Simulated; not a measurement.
# TaRe: energies, forces and stress near the listed structure, part 2 of 2

A set of self-consistent runs on TaRe under random distortions, further strains and shifts, swapped elements, distortions that keep the symmetry, other functionals, to map its energy surface near the listed cell.

DFT PBEsol, scalar-relativistic, plane waves, PAW. Earlier steps stand in the parts before.

## 6. A random distortion, cell strained

Against the listed cell: strain xx, yy, zz, yz, xz, xy = +2.5, -1.3, +0.8, -1.6, +0.2, -1.6 %; atoms moved by 0.03 Å root mean square, at most 0.03 Å.

input.yaml

```yaml
crystal:
  lattice:
    - [1.6736571925, -2.2842511228, 0.0399126729]
    - [1.6002617265, 2.2330726936, -0.0332080752]
    - [0.0093325961, -0.0709721714, 4.4786684333]
  atoms:
    - { symbol: Ta, position: [0.495845549, 0.5073555379, 0.5030174883] }
    - { symbol: Re, position: [0.004154451, -0.0073555379, -0.0030174883] }
basis:
  ecutwfc: 420
kpoints:
  mp_grid: { grid: [14, 14, 8] }
hamiltonian:
  xc: pbesol
scf:
  occupations: { method: gaussian, width: 0.1 }
output:
  forces: true
  stress: true
  eigenvalues: true
```

On the command line:

```console
dft run input.yaml --threads 1 --pin off --max-ram 1331MiB --backend cpu --events-out ev --progress --plain --runs-dir out
```

The program printed, shortened:

```text
Warning: RAYON_NUM_THREADS=1 ignored (pool sized by the plan → 1); use --threads N
[...]
Pseudopotentials: kind: paw
Pseudopotential: Ta, paw, valence charge 13, recommended cutoff 420 eV (normal), Ta.paw
Pseudopotential: Re, paw, valence charge 15, recommended cutoff 420 eV (normal), Re.paw
Functional definition: PBEsol
[...]
Crystal: 2 atoms, lattice volume = 33.101 Å³
Basis set: ecut = 420 eV, 651 PW (Γ), exchange–correlation on 40×40×60 points (8 copies of the dense FFT grid, shifted against one another)
Bands: 18, of which v1, the nominal top of the filled ones, is band 14 counted from 1 (13 counted from 0)
Symmetry: 1 space group operations
Space group: P1 (ITA 1), of the structure as read, at distance tolerance 3.2e-5 Å
k-points: 788 of 1568 (time reversal used)
[...]
SCF iter   1: F=—  HF=-20544.041048 eV  |F-HF|=—  |Δ(HF+E_count)|=         —  Δρ=1.20e-2  dr2=1.39e-1  ethr=1.77e-3  ⟨swp⟩=5.1  Hψ=63652  notcnv=0
[...]
SCF iter   7: F=-20544.024423 eV  HF=-20544.024423 eV  |F-HF|=6.77e-10  |Δ(HF+E_count)|=   1.01e-8  Δρ=9.49e-6  dr2=1.03e-8  ethr=3.57e-10  ⟨swp⟩=6.1  Hψ=62731  notcnv=0
[...]
SCF converged after 7 iterations
Free energy (F): -20544.024423 eV
[...]
E sigma→0 (E₀):  -20544.021355 eV
Entropy (-TS):   -0.006136 eV (-3.068 meV/atom)
Fermi energy:    21.139905 eV
[...]
--- Forces (eV/Å), atoms counted from 1 ---
  atom   1  Ta    -0.04557007    -0.37290556    -0.38260177
  atom   2  Re     0.04556794     0.37290715     0.38261468
[...]
--- Stress (GPa, compression-positive) ---
      -15.868222       3.108345      -0.576418
        3.108344      -5.237492       4.481265
       -0.576418       4.481265     -10.062876
  P = ⅓ Tr σ = -10.3895 GPa (-103.895 kbar)
--- Band table (eV; the first three rows and the last of 788) ---
  k-point 0: bands = ["-59.1494", "-46.4995", "-20.9883", "-20.8260", "-20.6441", "-13.1032", "-12.6101", "-12.3636", "11.8136", "15.2105", "17.3204", "19.6089", "20.0524", "20.5556", "22.0754", "22.1702", "22.4307", "24.8683"]
[...]
```

Wall time 45 s (1 thread of an Arm CPU, shared host); peak memory 0.71 GiB.

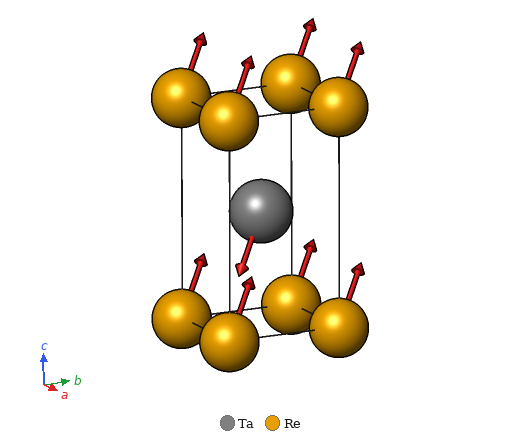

The distorted cell with the forces as red arrows; the longest stands for 0.54 eV/Å.

## 7. A distortion that keeps the symmetry

The change: strain xx, yy, zz, yz, xz, xy = +5.1, -3.3, +6.3, +0.0, +0.0, +0.0 %.

input.yaml

```yaml
crystal:
  lattice:
    - [1.6776978723, -2.2135165997, 0.0]
    - [1.6776978723, 2.2135165997, 0.0]
    - [0.0, 0.0, 4.7232268924]
  atoms:
    - { symbol: Ta, position: [0.5, 0.5, 0.5] }
    - { symbol: Re, position: [0.0, 0.0, 0.0] }
basis:
  ecutwfc: 420
kpoints:
  mp_grid: { grid: [16, 16, 10] }
hamiltonian:
  xc: pbesol
scf:
  occupations: { method: gaussian, width: 0.1 }
output:
  forces: true
  stress: true
  eigenvalues: true
  populations: true
```

On the command line:

```console
dft run input.yaml --threads 1 --pin off --max-ram 1331MiB --backend cpu --events-out ev --progress --plain --runs-dir out
```

The program printed, shortened:

```text
Warning: RAYON_NUM_THREADS=1 ignored (pool sized by the plan → 1); use --threads N
[...]
Pseudopotentials: kind: paw
Pseudopotential: Ta, paw, valence charge 13, recommended cutoff 420 eV (normal), Ta.paw
Pseudopotential: Re, paw, valence charge 15, recommended cutoff 420 eV (normal), Re.paw
Functional definition: PBEsol
[...]
Crystal: 2 atoms, lattice volume = 35.080 Å³
Basis set: ecut = 420 eV, 709 PW (Γ), exchange–correlation on 40×40×64 points (8 copies of the dense FFT grid, shifted against one another)
Bands: 18, of which v1, the nominal top of the filled ones, is band 14 counted from 1 (13 counted from 0)
Symmetry: 8 space group operations
Space group: Cmmm (ITA 65), of the structure as read, at distance tolerance 3.3e-5 Å
k-points: 438 of 2560
[...]
SCF iter   1: F=—  HF=-20543.768678 eV  |F-HF|=—  |Δ(HF+E_count)|=         —  Δρ=1.17e-2  dr2=1.53e-1  ethr=1.77e-3  ⟨swp⟩=5.0  Hψ=34701  notcnv=0
[...]
SCF converged after 6 iterations
Free energy (F): -20543.751733 eV
[...]
E sigma→0 (E₀):  -20543.748888 eV
Entropy (-TS):   -0.005691 eV (-2.846 meV/atom)
Fermi energy:    19.750962 eV
[...]
--- Forces (eV/Å), atoms counted from 1 ---
  atom   1  Ta     0.00000000     0.00000000     0.00000000
  atom   2  Re    -0.00000000     0.00000000     0.00000000
[...]
--- Stress (GPa, compression-positive) ---
      -28.802449       0.000000       0.000000
        0.000000     -12.128514       0.000000
        0.000000       0.000000     -28.647445
  P = ⅓ Tr σ = -23.1928 GPa (-231.928 kbar)
--- Band table (eV; the first three rows and the last of 438) ---
  k-point 0: bands = ["-60.6293", "-47.9881", "-22.4002", "-22.2592", "-22.1053", "-14.5792", "-14.0389", "-13.8230", "10.7578", "14.0963", "15.9465", "18.5169", "18.8995", "18.9057", "20.0081", "20.7787", "21.0323", "23.8147"]
[...]
--- Löwdin populations: 2 sites ---
  site symbol       q [e]
     0     Ta     12.9044
     1     Re     14.7874
  spilling = 0.011006 (of n_electrons = 28.000000)
```

Run time: 18 s. Hardware: 1 thread of an Arm CPU, shared host; peak memory 0.48 GiB.

By site:

| atom | Löwdin electrons |
| --- | --- |
| Ta1 | 12.90 |
| Re2 | 14.79 |

The Löwdin counts miss 0.31 of the 28 electrons, which the atomic orbitals do not span, so they are no charges.

## 8. A distortion that keeps the symmetry

The change: strain xx, yy, zz, yz, xz, xy = -0.1, +7.0, -4.0, +0.0, +0.0, +0.0 %.

input.yaml, as its differences from that of step 7:

```diff
@@ -2,5 +2,5 @@
   lattice:
-    - [1.6776978723, -2.2135165997, 0.0]
-    - [1.6776978723, 2.2135165997, 0.0]
-    - [0.0, 0.0, 4.7232268924]
+    - [1.5953271003, -2.4489727346, 0.0]
+    - [1.5953271003, 2.4489727346, 0.0]
+    - [0.0, 0.0, 4.2668185016]
   atoms:
@@ -20,2 +20 @@
   eigenvalues: true
-  populations: true
```

On the command line:

```console
dft run input.yaml --threads 1 --pin off --max-ram 1331MiB --backend cpu --events-out ev --progress --plain --runs-dir out
```

The program printed, shortened:

```text
Warning: RAYON_NUM_THREADS=1 ignored (pool sized by the plan → 1); use --threads N
[...]
Pseudopotentials: kind: paw
Pseudopotential: Ta, paw, valence charge 13, recommended cutoff 420 eV (normal), Ta.paw
Pseudopotential: Re, paw, valence charge 15, recommended cutoff 420 eV (normal), Re.paw
Functional definition: PBEsol
[...]
Crystal: 2 atoms, lattice volume = 33.340 Å³
Basis set: ecut = 420 eV, 643 PW (Γ), exchange–correlation on 40×40×60 points (8 copies of the dense FFT grid, shifted against one another)
Bands: 18, of which v1, the nominal top of the filled ones, is band 14 counted from 1 (13 counted from 0)
Symmetry: 8 space group operations
Space group: Cmmm (ITA 65), of the structure as read, at distance tolerance 3.2e-5 Å
k-points: 438 of 2560
[...]
SCF iter   1: F=—  HF=-20543.958735 eV  |F-HF|=—  |Δ(HF+E_count)|=         —  Δρ=1.09e-2  dr2=1.06e-1  ethr=1.77e-3  ⟨swp⟩=5.1  Hψ=35273  notcnv=0
[...]
SCF iter   6: F=-20543.945951 eV  HF=-20543.945951 eV  |F-HF|=1.48e-8  |Δ(HF+E_count)|=   1.26e-7  Δρ=1.00e-5  dr2=2.58e-8  ethr=3.57e-10  ⟨swp⟩=6.2  Hψ=35356  notcnv=0
[...]
SCF converged after 6 iterations
Free energy (F): -20543.945951 eV
[...]
E sigma→0 (E₀):  -20543.943540 eV
Entropy (-TS):   -0.004823 eV (-2.411 meV/atom)
Fermi energy:    20.956812 eV
[...]
--- Forces (eV/Å), atoms counted from 1 ---
  atom   1  Ta     0.00000000     0.00000000     0.00000000
  atom   2  Re    -0.00000000     0.00000000     0.00000000
[...]
--- Stress (GPa, compression-positive) ---
       -6.947819       0.000000       0.000000
        0.000000     -22.183290       0.000000
        0.000000       0.000000       1.763378
  P = ⅓ Tr σ = -9.1226 GPa (-91.226 kbar)
--- Band table (eV; the first three rows and the last of 438) ---
  k-point 0: bands = ["-59.1814", "-46.7659", "-21.0926", "-20.9163", "-20.8217", "-13.3161", "-12.9570", "-12.8711", "11.7160", "15.1217", "17.8924", "18.6890", "19.1234", "21.3462", "21.7403", "22.0717", "22.7742", "24.0850"]
[...]
```

Run time: 14 s. Hardware: 1 thread of an Arm CPU, shared host; peak memory 0.48 GiB.

## 9. Functional and cell changed: r2SCAN

What differs from the listed cell: strain xx, yy, zz, yz, xz, xy = +2.0, +2.0, +2.0, +0.0, +0.0, +0.0 %.

input.yaml

```yaml
crystal:
  lattice:
    - [1.628706419, -2.3357431728, 0.0]
    - [1.628706419, 2.3357431728, 0.0]
    - [0.0, 0.0, 4.5342196007]
  atoms:
    - { symbol: Ta, position: [0.5, 0.5, 0.5] }
    - { symbol: Re, position: [0.0, 0.0, 0.0] }
basis:
  ecutwfc: 500
kpoints:
  mp_grid: { grid: [16, 16, 10] }
hamiltonian:
  xc: r2scan
scf:
  occupations: { method: gaussian, width: 0.1 }
output:
  forces: true
  stress: true
  eigenvalues: true
```

On the command line:

```console
dft run input.yaml --threads 1 --pin off --max-ram 1331MiB --backend cpu --events-out ev --progress --plain --runs-dir out
```

The program printed, shortened:

```text
Warning: RAYON_NUM_THREADS=1 ignored (pool sized by the plan → 1); use --threads N
[...]
Pseudopotentials: kind: paw
Pseudopotential: Ta, paw, valence charge 13, recommended cutoff 500 eV (meta_gga), Ta.paw
Pseudopotential: Re, paw, valence charge 15, recommended cutoff 500 eV (meta_gga), Re.paw
Functional definition: r2SCAN
[...]
Crystal: 2 atoms, lattice volume = 34.499 Å³
Basis set: ecut = 500 eV, 877 PW (Γ), exchange–correlation on 96×96×144 points (64 copies of the dense FFT grid, shifted against one another)
Bands: 18, of which v1, the nominal top of the filled ones, is band 14 counted from 1 (13 counted from 0)
Symmetry: 8 space group operations
Space group: Cmmm (ITA 65), of the structure as read, at distance tolerance 3.3e-5 Å
k-points: 438 of 2560
[...]
SCF converged after 7 iterations
Free energy (F): -20825.521215 eV
[...]
E sigma→0 (E₀):  -20825.518847 eV
Entropy (-TS):   -0.004737 eV (-2.369 meV/atom)
Fermi energy:    20.159917 eV
[...]
--- Forces (eV/Å), atoms counted from 1 ---
  atom   1  Ta     0.00000000     0.00000000     0.00000000
  atom   2  Re     0.00000000     0.00000000     0.00000000
[...]
--- Stress (GPa, compression-positive) ---
      -17.433860       0.000000       0.000000
        0.000000     -15.987661       0.000000
        0.000000       0.000000     -17.276630
  P = ⅓ Tr σ = -16.8994 GPa (-168.994 kbar)
--- Band table (eV; the first three rows and the last of 438) ---
  k-point 0: bands = ["-62.1128", "-49.4622", "-23.3091", "-23.1478", "-23.0305", "-15.3714", "-14.9104", "-14.7447", "10.6317", "14.2814", "16.6819", "18.6314", "18.9621", "19.7516", "20.8663", "21.4015", "21.4098", "23.6708"]
[...]
```

Run time: 38 s. Hardware: 1 thread of an Arm CPU, shared host; peak memory 0.61 GiB.

## 10. All points side by side

The summary covers parts 1 to 2.

| step | case | energy (meV/atom) | pressure (GPa) | largest force (eV/Å) | gap on the mesh (eV) |
| --- | --- | --- | --- | --- | --- |
| 2 | a change within a subgroup | +0.0 | -14.1 | 0.70 | 0.00 |
| 4 | substitution of an element, cell strained: Re → Hf | n/a | 3.2 | 0.00 | 0.00 |
| 5 | functional and cell changed: r2SCAN | n/a | -12.7 | 0.00 | 0.00 |
| 6 | a random distortion, cell strained | -15.1* | -10.4 | 0.54 | 0.00 |
| 7 | a distortion that keeps the symmetry | +121.1 | -23.2 | 0.00 | 0.00 |
| 8 | a distortion that keeps the symmetry | +23.8 | -9.1 | 0.00 | 0.00 |
| 9 | functional and cell changed: r2SCAN | n/a | -16.9 | 0.00 | 0.00 |

Energies are counted from step 2, with the smearing taken to zero; a star marks another k mesh, which can shift energies by itself, so starred rows don't rank against the others. Other atoms or functionals have another zero of energy (n/a). A gap of 0.00 means none on the mesh at this level.

Among the distorted cells of the listed formula and level the largest force, 0.70 eV/Å, comes in step 2, shared by 2 atoms. The distorted cells of the listed formula and level show no gap on the mesh. Spin-orbit coupling is left out for Hf, Re, Ta.
